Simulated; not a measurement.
Consider Li$_{2}$S.

```
CELL_PARAMETERS angstrom
2.77415 2.77415 0.00000
2.77415 -2.77415 0.00000
0.00000 0.00000 -5.54830
ATOMIC_POSITIONS crystal
Li 0.50000 0.00000 0.75678
Li 0.00000 0.50000 0.25678
Li 0.00000 0.50000 0.75678
Li 0.50000 0.00000 0.25678
S 0.00000 0.00000 0.99706
S 0.50000 0.50000 0.49706
```

Space group I4mm; changed on purpose from its base cell (mode 6 frozen in at -0.039 Å, equal normal strain along x, y and z -0.0250); computed pressure about 4 GPa in this cell.

Method: DFT r2SCAN, scalar-relativistic, plane waves, PAW.

> What will maps of the valence pseudo-density and electron localisation function show?

Li–S (2.37 Å): the density is about 0.34 e/Å³ at the midpoint; the ELF peaks at about 0.90 in the valence shell of S, 0.9 Å from its nucleus, and is about 0.85 at the midpoint; a closed-shell, largely ionic contact.
Li–S (2.43 Å): ρ is about 0.31 e/Å³ halfway; the ELF peaks at about 0.85 in the valence shell of S, 0.9 Å from its nucleus, and is about 0.85 at the midpoint; an ionic contact with no shared pair.

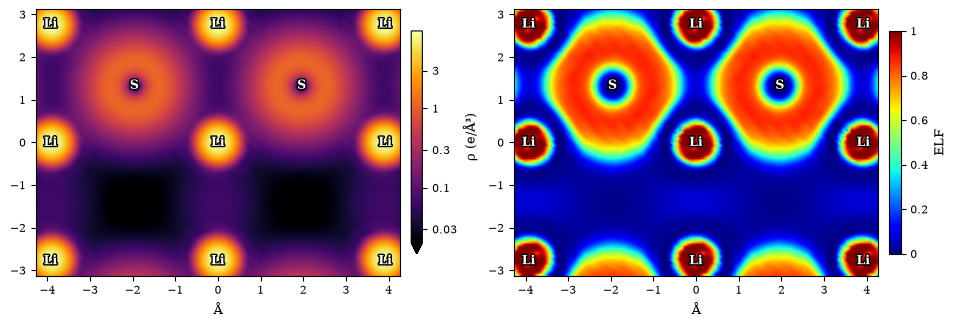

Computed valence pseudo-density and electron localisation function on the (010) plane of the conventional cell, in this order. 

Time and hardware: the r2SCAN single point behind this (3 atoms in its input) took 8 s (wall time) on one thread of Arm Neoverse V1, with a peak memory of 0.44 GiB. Command: `dft run input.yaml --threads 1 --pin off --max-ram 2048MiB --backend cpu --events-out ev --progress --plain --runs-dir out`. The host was shared, so the time is rough. The program was a development build.
